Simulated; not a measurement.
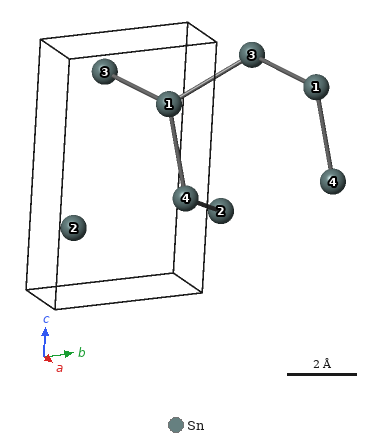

**Figure 1.** The structure (ball-and-stick view of the cell of the calculation, repeated 1 × 2 × 1, seen slightly off an axis; atoms are numbered from 1 in the order of the input).

Single-point calculation of Sn

Sn (Fd-3m, 4 atoms in the cell), computed with DFT r2SCAN, scalar-relativistic, plane waves, PAW, no spin polarisation.

The structure derives from an entry of the Crystallography Open Database. It belongs to a series of runs on one base structure; here: the relaxed cell repeated 2 times. Figures and captions count atoms from 1; the log counts them from 0 in places.

**Input**
```yaml
crystal:
  lattice:
    - [0.0, -3.2831000385, -3.2831000385]
    - [-3.2831000385, 0.0, -3.2831000385]
    - [3.2831000385, 3.2831000385, -6.5662000769]
  atoms:
    - { symbol: Sn, position: [0.75, 0.75, 0.75] }
    - { symbol: Sn, position: [0.25, 0.25, 0.25] }
    - { symbol: Sn, position: [0.375, 0.375, 0.875] }
    - { symbol: Sn, position: [0.875, 0.875, 0.375] }
basis:
  ecutwfc: 500
kpoints:
  mp_grid: { grid: [12, 12, 8] }
hamiltonian:
  xc: r2scan
scf:
  occupations: { method: gaussian, width: 0.15 }
output:
  forces: true
  stress: true
  eigenvalues: true
  write_density: true
  write_potential: true
  elf: true
  volumetric_format: npy
```

Hardware: 1 thread of Intel Xeon @ 2.50GHz (Skylake/Cascade Lake), 32 GiB of memory available, shared host.

Run as:
```bash
dft run input.yaml --threads 1 --pin off --max-ram 2560MiB --backend cpu --events-out ev --progress --plain --runs-dir out
```

**Log**
```
Warning: crystal.symmetry: narrowed to the stabiliser of the k-point mesh — unitary ops 24 → 8; excluded 16 operations that carry a point of the 12×12×8 mesh (shift [0, 0, 0]) off the mesh (the run samples exactly the mesh kpoints.mp_grid names, as under crystal.symmetry.detect: false, and its converged state has the mesh's symmetry, not the crystal's; ε∞, the Born charges and the force constants of a linear response (`dielectric:` by the response, `phonons.method: dfpt`) are averaged over those of the crystal's operations that the state keeps within a tolerance, where `mesh_tensors`, `unaveraged_element` or `gamma_mean_max_change_ev_ang2` stands beside them; a row that `dielectric.field_direction` solves alone is averaged likewise, with nothing beside; a Γ-centred mesh of equal divisions is mapped onto itself by every operation and keeps the whole group, as does a half-shifted one under kpoints.further_shifts: images)
Engine: dft, x86_64-unknown-linux-gnu
Pseudopotentials: kind: paw
Pseudopotential: Sn, paw, valence charge 14, recommended cutoff 500 eV (meta_gga), Sn.paw
Functional definition: r2SCAN
  parameter k0 = 0.174
  parameter k1 = 0.065
  parameter a1 = 4.9479
  exchange = r2scan_x(k0 = k0, k1 = k1, a1 = a1)
  correlation = r2scan_c
Crystal: 4 atoms, lattice volume = 141.551 Å³
Basis set: ecut = 500 eV, 3609 PW (Γ), exchange–correlation on 144×144×240 points (64 copies of the dense FFT grid, shifted against one another)
Bands: 34, of which v1, the nominal top of the filled ones, is band 28 counted from 1 (27 counted from 0)
Symmetry: 8 space group operations
k-points: 320 of 1152
Non-local potential: Sn, projectors of the file, l = 0: 2, l = 1: 2, l = 2: 2, l = 3: 2
PAW form: soft (Blöchl's): semilocal exchange-correlation on the pseudo side does not see the compensation charge
PAW frozen core: Sn, regenerated for the run's functional (the file was generated under x = pbe(κ = 0.804, μ = 0.2195149727645171), c = pbe(β = 0.06672455060314922))
PAW one-centre angular grid: Sn, 590 points (default); XC on 249 of its mesh's 2787 points in the sphere
Initial density: superposition of atomic densities (neutral atoms: chi_scale 0, normalization atom), corrected by the library's trained network
Initial wavefunctions: pseudopotential atomic-orbital guess
Functional: x = r2scan, c = r2scan; τ floored in thin density (d = 2e-4 eV/Å³)
SCF iter   1: F=—  HF=-24154.546158 eV  |F-HF|=—  |Δ(HF+E_count)|=         —  Δρ=4.72e-3  dr2=1.35e-2  dr2_τ=9.03e-3  ethr=1.77e-3  ⟨swp⟩=6.2  Hψ=49100  notcnv=0
preconditioner: auto → Kerker (q_TF=auto, 2.338 Å⁻¹)  [metal: Δε(μ)=0.033 eV  Ē_g=20.217 eV  σ=0.150 eV  W_gap=0.12  n_scr=28 (ndim 8)  ℏωp=23.4 eV  f_vac=0.106  D(μ)=0.17/eV (n_scr^D=0)]
SCF iter   2: F=—  HF=-24154.562341 eV  |F-HF|=—  |Δ(HF+E_count)|=   1.62e-2  Δρ=2.44e-3  dr2=4.09e-3  dr2_τ=5.60e-5  ethr=2.40e-5  ⟨swp⟩=2.0  Hψ=21688  notcnv=0  defer=22
SCF iter   3: F=—  HF=-24154.562284 eV  |F-HF|=—  |Δ(HF+E_count)|=   5.67e-5  Δρ=5.23e-4  dr2=3.54e-4  dr2_τ=5.43e-6  ethr=7.29e-6  ⟨swp⟩=1.0  Hψ=10413  notcnv=0  defer=22
SCF iter   4: F=—  HF=-24154.562293 eV  |F-HF|=—  |Δ(HF+E_count)|=   8.42e-6  Δρ=1.60e-4  dr2=9.40e-5  dr2_τ=4.63e-7  ethr=6.33e-7  ⟨swp⟩=2.1  Hψ=19387  notcnv=0  defer=22
SCF iter   5: F=—  HF=-24154.562273 eV  |F-HF|=—  |Δ(HF+E_count)|=   1.97e-5  Δρ=6.00e-5  dr2=6.66e-6  dr2_τ=6.02e-8  ethr=1.68e-7  ⟨swp⟩=2.0  Hψ=12979  notcnv=0  defer=22
SCF iter   6: F=—  HF=-24154.562275 eV  |F-HF|=—  |Δ(HF+E_count)|=   1.85e-6  Δρ=1.66e-5  dr2=3.31e-7  dr2_τ=5.01e-9  ethr=1.19e-8  ⟨swp⟩=2.0  Hψ=19379  notcnv=0  defer=22
SCF iter   7: F=-24154.562275 eV  HF=-24154.562275 eV  |F-HF|=9.73e-9  |Δ(HF+E_count)|=   7.47e-8  Δρ=2.72e-6  dr2=8.11e-9  dr2_τ=1.24e-10  ethr=1.79e-10  ⟨swp⟩=14.3  Hψ=85261  notcnv=0
SCF 1 converged in 7 iterations: F = -24154.562275 eV  dr2 = 8.11e-9
  greatest PAW one-centre occupation: 0.990 electrons in one spin orbital (limit 2), on the Sn atom at site 3 (counted from 0), in its partial waves of l = 2
SCF converged after 7 iterations
Free energy (F): -24154.562275 eV
Harris-Foulkes:  -24154.562275 eV  (|F-HF|=9.73e-9)
Internal energy: -24154.560598 eV  (E = F + TS)
E sigma→0 (E₀):  -24154.561436 eV
Entropy (-TS):   -0.001677 eV (-0.419 meV/atom)
Fermi energy:    7.335199 eV
--- Per-component energies (eV) ---
  E_band       = -555.588259
  E_kinetic    = 746.486382
  E_local      = -4689.995662  (includes V_loc(G=0)·N_el)
  E_nonlocal   = -129.819203
  E_hartree    = 2686.393482
  E_xc         = -1495.542280
  E_vxc        = -414.436052  (∫ρ·V_xc dr)
  E_paw        = -16644.241399  (= ΣΔE_a)
  E_vpaw       = -1467.190455  (= ΣTr[D̂ρ^β])
  E_aug_tail   = -0.000001  (compensation charges beyond the density's cutoff)
  E_vtau       = 26.580307  (kinetic-family band-sum trace: ∫τ·v_τ [+ j·A + Jᵃ·Aᵃ] dr)
  E_ewald      = -4630.783197
  E_core_change = 2.941279  (= ΣΔE_core)
  E_smearing   = -0.001677  (= −TS)
  E_closure    = -0.000000  (closes the sum)
  Σ components = -24154.562275   (vs F -24154.562275, Δ=0.00e0)
--- Forces (eV/Å), atoms counted from 1 ---
  atom   1  Sn     0.00060708     0.00060708    -0.00130594
  atom   2  Sn     0.00060708     0.00060708    -0.00130594
  atom   3  Sn    -0.00060708    -0.00060708     0.00130594
  atom   4  Sn    -0.00060708    -0.00060708     0.00130594
  max |Σ_I F_I| component: 1.39e-17 eV/Å
--- Stress (GPa, compression-positive) ---
        0.011084      -0.003555       0.000065
       -0.003555       0.011084       0.000065
        0.000065       0.000065       0.012184
  P = ⅓ Tr σ = 0.0115 GPa (0.115 kbar)
--- Band table (eV; the first three rows and the last of 320) ---
  k-point 0: bands = ["-15.1121", "-15.1121", "-15.0771", "-15.0770", "-15.0770", "-15.0512", "-15.0181", "-15.0180", "-14.9593", "-14.9593", "-14.7765", "-14.7765", "-14.7536", "-14.7217", "-14.7216", "-14.7216", "-14.7099", "-14.7099", "-14.6672", "-14.6672", "-3.5748", "-1.9295", "0.8603", "6.1046", "6.1046", "6.7015", "7.3230", "7.3231", "7.3231", "7.3836", "9.5371", "9.5372", "9.5372", "10.6707"]
  k-point 1: bands = ["-15.1115", "-15.1115", "-15.0802", "-15.0802", "-15.0762", "-15.0523", "-15.0137", "-15.0137", "-14.9605", "-14.9604", "-14.7758", "-14.7758", "-14.7523", "-14.7296", "-14.7295", "-14.7229", "-14.7026", "-14.7026", "-14.6677", "-14.6677", "-3.5362", "-2.0518", "1.0628", "6.0393", "6.1348", "6.1349", "7.2405", "7.2406", "7.4081", "7.7346", "9.6440", "9.6440", "9.7047", "10.6722"]
  k-point 2: bands = ["-15.1098", "-15.1098", "-15.0874", "-15.0874", "-15.0735", "-15.0552", "-15.0034", "-15.0034", "-14.9640", "-14.9640", "-14.7735", "-14.7735", "-14.7487", "-14.7413", "-14.7413", "-14.7262", "-14.6928", "-14.6928", "-14.6695", "-14.6695", "-3.4211", "-2.3382", "1.5885", "5.0740", "6.2247", "6.2248", "7.0397", "7.0398", "7.4803", "7.9463", "9.9059", "9.9059", "10.2560", "10.6637"]
  k-point 319: bands = ["-15.1403", "-15.1403", "-15.1210", "-15.1210", "-15.0193", "-15.0193", "-14.9239", "-14.9239", "-14.8974", "-14.8974", "-14.8712", "-14.8712", "-14.8058", "-14.8058", "-14.7612", "-14.7612", "-14.6559", "-14.6559", "-14.6359", "-14.6359", "-1.5711", "-1.5711", "0.8652", "0.8652", "4.3259", "4.3259", "5.3113", "5.3113", "8.7056", "8.7056", "10.8152", "10.8152", "12.0461", "12.0461"]
```

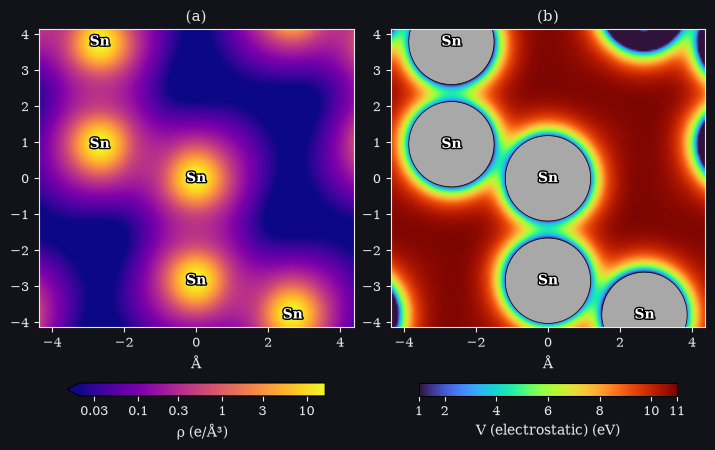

**Figure 2.** (a) valence pseudo-density; (b) electrostatic potential energy of an electron on the (11̄0) plane of the calculation cell. Grey discs, where drawn, cover atomic cores. The section cuts through Sn sites. Sn–Sn (2.84 Å): ρ at the midpoint is about 0.36 e/Å³. Away from the nuclei the density in this plane falls to 0.009 e/Å³ at its lowest. Outside the cores the potential energy rises away from the atoms and is highest about 2.8 Å from the nearest atoms; outside the discs it spans about 10 eV, and its zero is arbitrary. Core electrons are frozen (PAW), so the fields are smoothed inside the atomic spheres.

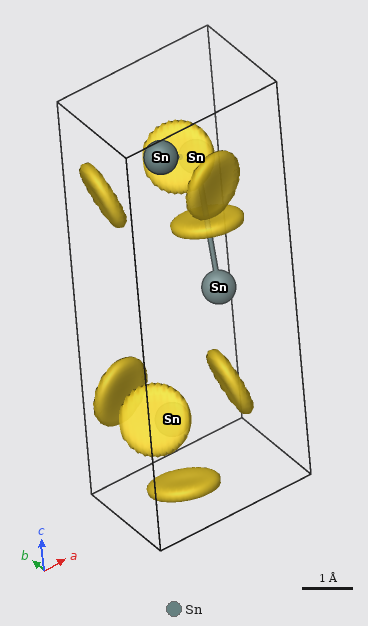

**Figure 3.** Isosurface of the electron localisation function at 0.6 (yellow), seen slightly off an axis. Core shells and regions of very low density are left out. Sticks mark near contacts. The outline is the calculation cell. Along the contacts the grid gives the following. Sn–Sn (2.84 Å): the ELF peaks at about 0.70 between the atoms.

**Results in brief**

| quantity | value |
| --- | --- |
| outcome | converged |
| space group (tolerance 0.01 Å) | Fd-3m (227) |
| electrons treated | 56 |
| free energy | −24154.5623 eV |
| Fermi energy | 7.335 eV |
| gap on the k-point mesh | none (metallic) |
| pressure | 0.01 GPa |
| largest force (length of the vector) | 0.002 eV/Å |
| wall time | 3.1 min |
| peak memory | 1.6 GiB |

**Remarks**

The program warns: the k-point mesh lowers the symmetry that the run can use.
